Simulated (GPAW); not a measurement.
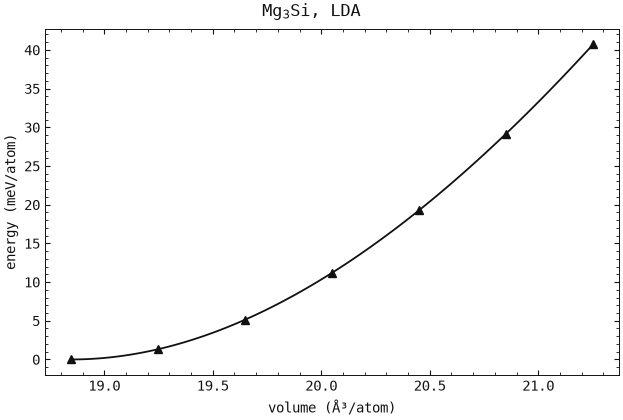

The figure shows the energy against volume for Mg₃Si, space group Pmm2 (No. 25).

Starting cell:
```yaml
crystal:
  lattice:
    - [3.12725, 0.00000, 0.00000]
    - [0.00000, 4.93519, 0.00000]
    - [0.00000, 0.00000, 5.19634]
  atoms:
    - { symbol: Si, position: [0.50000, 0.00000, 0.16437] }
    - { symbol: Mg, position: [0.50000, 0.50000, 0.84138] }
    - { symbol: Mg, position: [0.00000, 0.50000, 0.32648] }
    - { symbol: Mg, position: [0.00000, 0.00000, 0.66778] }
```

How it was computed, with GPAW 26.7.0: PAW DFT in plane waves, on a grid or in atomic orbitals, no spin polarisation; energies at scaled volumes of the given cell, shape and fractions fixed, counted from the fit's minimum, third-order Birch-Murnaghan fit. Level: LDA.

```csv
setting,value
k mesh,6×4×4
occupations,Fermi–Dirac
smearing width,0.05 eV
potentials,GPAW PAW data sets (gpaw data 1.2.1)
wave cutoff,800 eV
program settings,basis pw
```

This calculation gives: equilibrium volume 18.85 Å³/atom and bulk modulus 52.0 GPa.

Now the level changes from LDA to PBE. Predict the effect.

The equilibrium volume rises from 18.85 to 19.95 Å³/atom (+5.8 %) and the bulk modulus falls from 52.0 to 46.9 GPa (−10 %). As usual, the local density approximation binds more tightly than this gradient-corrected functional.

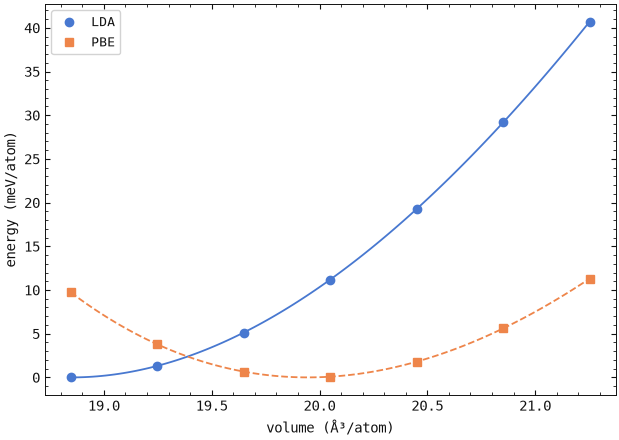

The two results together.

For LDA, limits of the calculation: coarse k mesh; the fit and the printed pressures don't fully agree, or the minimum lies near the end of the range; shape and atomic fractions are frozen while scaling, which makes layered, chain and framework solids too stiff.

For PBE, limits of the calculation: coarse k mesh; shape and atomic fractions are frozen while scaling, which makes layered, chain and framework solids too stiff.

V0 and the bulk modulus come from third-order Birch–Murnaghan fits.

Wall times with 4 atoms in the input: LDA equation of state, 6.8 min; PBE equation of state, 7.1 min. They ran on one thread of Arm Neoverse V2. The times give a sense of scale, and aren't a controlled comparison. The hosts were shared with other jobs.
